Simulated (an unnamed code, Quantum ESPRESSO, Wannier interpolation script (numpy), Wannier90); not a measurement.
# Do two codes agree on the Hall response of BiSb?, part 2 of 2

The same cell of BiSb goes through two programs. Which numbers are robust?

unnamed code, and Quantum ESPRESSO with Wannier90; PBE, plane waves, spinors with spin–orbit coupling; Wannier interpolation.

So far, spin Hall conductivity: step 4 (sums over the zone) 1108.

## 8. Wannier90

Level of this step: PBE plane-wave DFT on spinors with spin-orbit coupling, PseudoDojo norm-conserving fully relativistic potentials; Wannier functions (Wannier90).

The subspace is chosen for smoothness across the zone with the frozen states kept; with no localisation steps the functions are the projections of the trial orbitals on that subspace.

Contents of w.win:

```
num_wann = 16
num_bands = 26
exclude_bands = 1-20
dis_win_max = 16.26
dis_froz_max = 10.56
dis_num_iter = 100
dis_conv_tol = 1e-7
dis_mix_ratio = 0.8
num_iter = 0
conv_tol = 1e-6
conv_window = 4
num_print_cycles = 50
guiding_centres = true
spinors = true
spn_formatted = true
write_u_matrices = true
begin projections
f=0.768031,0.768031,0.768031:s;p
f=0.231967,0.231967,0.231967:s;p
end projections
begin unit_cell_cart
ang
 2.22629564 1.28535239 3.97514957
 -2.22629564 1.28535239 3.97514957
 0.00000000 -2.57070477 3.97514957
end unit_cell_cart
begin atoms_frac
Sb 0.76803116 0.76803116 0.76803116
Bi 0.23196749 0.23196749 0.23196749
end atoms_frac
mp_grid = 4 4 4
begin kpoints
 0.0000000000 0.0000000000 0.0000000000
 0.0000000000 0.0000000000 0.2500000000
 0.0000000000 0.0000000000 0.5000000000
 ... (the rest of the uniform mesh)
end kpoints
```

Run with:

```
$ OMP_NUM_THREADS=1 mpirun -n 2 wannier90.x w > wannier90.out
```

The program printed:

```text
[excerpt: banners, tables of k-points and intermediate centres left out]
                                    SYSTEM
                                    ------
                              Lattice Vectors (Ang)
                    a_1     2.226296   1.285352   3.975150
                    a_2    -2.226296   1.285352   3.975150
                    a_3     0.000000  -2.570705   3.975150
                   Unit Cell Volume:      68.25112  (Ang^3)
                        Reciprocal-Space Vectors (Ang^-1)
                    b_1     1.411130   0.814716   0.526872
[...]
 All done: wannier90 exiting
```

Hardware: 2 MPI ranks of Arm Neoverse V2, shared host.

This step gave:

```yaml
gauge_invariant_spread: 27.27 Å²
diagonal_spread: 0.05401 Å²
off_diagonal_spread: 11.83 Å²
total_spread: 39.16 Å²
```

Interpolated by postw90 (geninterp) along a path through the zone, the model misses the run's bands near the Fermi energy by 19 meV r.m.s. (83 meV at most).

## 9. Interpolation on dense meshes

The same sums are made on Wannier90's model.

A script takes Wannier90's subspace and gauge as they are, with no iterations of its own, and reads the exact spin matrices. Pairs of states closer than 0.02 eV are damped in the spin and orbital sums (the key broadening serves the optics alone). Meshes are rounded to multiples of the Wannier mesh, and the results are averaged over the point group, which imposes its zeros and equalities. 

Contents of berry.in:

```
seed = w
model = wannier90
reduce_mesh = true
fermi_energy = 9.41432
temperature = 300
threads = 2
electrons = 10
meshes = 28 28 28  56 56 56  84 84 84
outer_window = -3.31 16.26
frozen_window = -3.31 10.56
broadening = 0.2
plane = -0.5 -0.5 -0.0  1 0 0  0 1 0
plane_points = 61
node_window = 0.2
node_mesh = 14
```

Run with:

```
$ python berry.py berry.in
```

The program printed:

```text
Wannier interpolation of Berry-phase quantities

 bands 26, functions 16, k-points 64 (4 4 4), neighbours 8
 states in the outer window: 16 to 24; frozen: 10 to 14
 subspace: Omega_I = 27.2738 A^2 [...]; least singular value of the projections 5.69e-01; [...]; share on the trial orbitals 0.9919
 total spread 39.1594 A^2
   n      centre (A)                     spread (A^2)
   1    0.0000    0.0000    9.1688     1.5737
   2    0.0000    0.0000    9.1688     1.5737
   3    0.0000    0.0000    9.1679     2.6324
   4    0.0000    0.0000    9.1679     2.6324
   5    0.0000    0.0636    9.1124     2.6678
   6    0.0000    0.0636    9.1124     2.6678
[...]
sums are averaged over 12 operations of the point group (6 with time reversal)
 Fermi level of the model for 10 electrons at 300 K: 9.4173 eV (+3 meV from the typed one)
 model ready after 3 s

 anomalous Hall conductivity at the Fermi level (S/cm)
   mesh            T = 0: yz          zx          xy    |  T: yz          zx          xy       seconds   points summed
   28   28   28          0.0         0.0         0.0  |         0.0         0.0         0.0       6.4     21952
   56   56   56          0.0         0.0         0.0  |         0.0         0.0         0.0       5.3     18432
   84   84   84          0.0         0.0         0.0  |         0.0         0.0         0.0      16.3     57024
 mesh 28 28 28: spin Hall z:xy x:yz y:zx    1097.2     718.8     653.1; orbital    -337.0    -100.7     -74.7; Nernst   0.000   0.000   0.000
 mesh 56 56 56: spin Hall z:xy x:yz y:zx    1115.5     689.3     559.6; orbital    -325.2    -109.6    -111.6; Nernst   0.000   0.000   0.000
 mesh 84 84 84: spin Hall z:xy x:yz y:zx    1115.0     703.8     578.9; orbital    -327.3    -128.9    -103.0; Nernst   0.000   0.000   0.000
 largest part removed by the averaging on the shifted mesh 28 28 28 (noise of model and mesh): ahc 67, shc 52, ohc 17

 at the Fermi level, T = 300 K: states below 10.000, density of states 0.179 /eV a cell
[...]
plasma energies xx yy zz (eV):    1.224    1.224    1.157
[...]
spin Hall conductivity ((hbar/e) S/cm); rows current, columns field
   x       -59.1        0.0        0.0
             0.0       59.1      703.8
             0.0     -578.9        0.0
   y         0.0       59.1     -703.8
            59.1        0.0        0.0
           578.9        0.0        0.0
   z         0.0     1115.0        0.0
         -1115.0        0.0        0.0
             0.0        0.0        0.0
 orbital (atom-centred) Hall conductivity ((hbar/e) S/cm); rows current, columns field
   x        -7.0        0.0        0.0
             0.0        7.0     -128.9
             0.0      103.0        0.0
   y         0.0        7.0      128.9
             7.0        0.0        0.0
          -103.0        0.0        0.0
   z         0.0     -327.3        0.0
           327.3        0.0        0.0
             0.0        0.0        0.0
 Berry curvature dipole D_ab:   0.0000  -0.2474   0.0000   0.2474   0.0000   0.0000   0.0000   0.0000   0.0000

[...]
curvature map on 61 x 61 points: largest |Omega| x y z (A^2)       39.8       19.2       14.3

 touching points of neighbouring bands within 0.2 eV: 18 found (1 s; the search isn't exhaustive)
    k (fractional)              lower band  E-EF (eV)  Chern number
  -0.2756  -0.3521  -0.2756        9      -0.170 line or unresolved
  -0.3521  -0.2756  -0.2756        9      -0.170 line or unresolved
  -0.2756  -0.2756  -0.3521        9      -0.170 line or unresolved
   0.3953   0.2884   0.2884        9      -0.093 line or unresolved
   0.2884   0.3953   0.2884        9      -0.093 line or unresolved
   0.2884   0.2884   0.3953        9      -0.093 line or unresolved
  -0.4080  -0.2019  -0.2019        9      -0.091 line or unresolved
  -0.2019  -0.2019  -0.4080        9      -0.091 line or unresolved
  -0.2019  -0.4080  -0.2019        9      -0.091 line or unresolved
   0.0833   0.4312   0.0833       11       0.150 line or unresolved
   0.4312   0.0833   0.0833       11       0.150 line or unresolved
   0.0833   0.0833   0.4312       11       0.150 line or unresolved
  -0.0597  -0.0597  -0.4339       11       0.072 line or unresolved
  -0.4339  -0.0597  -0.0597       11       0.072 line or unresolved
  -0.0597  -0.4339  -0.0597       11       0.072 line or unresolved
   0.4931   0.0127   0.0127       11      -0.032 line or unresolved
   0.0127   0.0127   0.4931       11      -0.032 line or unresolved
   0.0127   0.4931   0.0127       11      -0.032 line or unresolved

 done after 33 s
```

The job ended after 33 s (2 threads; peak memory 0.13 GiB).

The model follows the run's bands within 1.15 eV of the Fermi energy to 19 meV r.m.s. and 83 meV at worst, inside the 50 and 400 meV that were set as limits.

On the meshes from coarse to fine the spin Hall component z:xy at 300 K reads 1097, 1116 and 1115 (hbar/e) S/cm. The last step changes it by under 1 %, so at the Fermi energy the sum has settled for this model.

## 10. Side by side

Potentials: PAW in the unnamed code, norm-conserving in Quantum ESPRESSO. Cutoffs 420 and 925.2 eV, self-consistent meshes 6×6×6 and 6×6×6, smearing 0.05 and 0.136 eV.

```
                                              quantity  unnamed  Quantum ESPRESSO
                spin Hall conductivity ((hbar/e) S/cm)     1108              1115
miss along the path near the Fermi energy, r.m.s. (eV)  0.02064            0.0187
```

The runs together, line z:xy. Table of spin Hall conductivity, z:xy by shift of the Fermi energy, zero at the neutral filling; values in (hbar/e) S/cm:

```
shift of the Fermi energy (eV)  unnamed  Quantum ESPRESSO
                         -1.50     407               418
                         -1.25     539               572
                         -1.00     966               972
                         -0.75     979               989
                         -0.50     772               776
                         -0.25     707               734
                          0.00    1108              1115
                          0.25     966               947
                          0.50     618               593
                          0.75     439               460
                          1.00     169               280
                          1.25     223               273
                          1.50     107              95.5
```

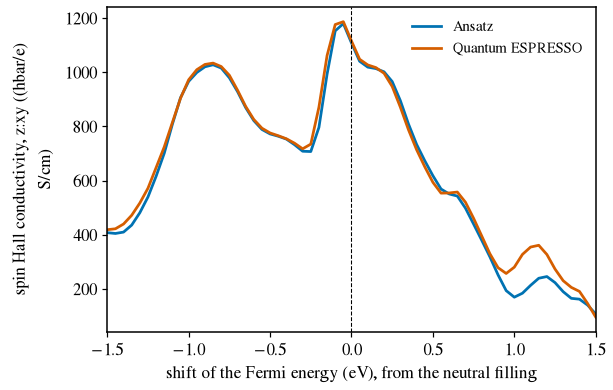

Spin Hall conductivity, z:xy, plotted against shift of the Fermi energy.

## 11. By hand

The volume an atom is 34.13 Å³, and its cube root, d = 3.24 Å, serves as a length scale. One conductance quantum over that length gives (e²/h)/d = 3.874×10⁻⁵ S / 3.24×10⁻⁸ cm = 1196 S/cm. The computed 1115 (ħ/e) × S/cm is 0.93 of that. For a sample with a resistivity of 50 μΩ cm (σ = 2×10⁴ S/cm, a value assumed for the example) the spin Hall angle, θ = (2e/ħ) σ_s/σ, would be 2 × 1115/20000 = 11 %; authors who leave out the factor 2 quote half of that.

## 12. Results

```json
{
  "spin Hall conductivity, the unnamed code": "1108 (hbar/e) S/cm",
  "spin Hall conductivity, Quantum ESPRESSO": "1115 (hbar/e) S/cm"
}
```

**Reading.** The spin Hall conductivities, 1108 and 1115, differ by 0.63 % of the larger. Over the scan the two curves (z:xy) lie furthest apart at a shift of 1.05 eV (184 against 327), which is 12 % of the larger curve's peak. Both models are summed by one script on like meshes, so this tests the states and the Wannier functions, not the sum. The spin operators differ too: projected for the unnamed code, exact for Quantum ESPRESSO. The orbital Hall values in the logs, -282 and -327, use the same shells but different trial orbitals. Only the intrinsic part is computed; wherever there are carriers, scattering adds side-jump and skew parts of either sign. The cell comes from a database of computed structures and need not be a phase that has been made.

[Logs and program files are shortened in this print: banners, set-up blocks, solver, clock and traceback lines can be left out without a mark of their own.]

[Logs are printed without paths, hosts, clocks, repeated set-up lines and the standing remarks that a program may print on its own settings, such as how far it seeks lower states.]

[Hosts, paths, dates, database ids (printed as entryN), source tags and the programs' standing remarks are cut or masked in the printed files.]

[Where a cell is said to come from a database of computed structures, the database is the Materials Project.]

[Lattice constants of own cells that a recipe calls measured were typed without a cited source.]

[This study's Quantum ESPRESSO runs used version 7.5.]
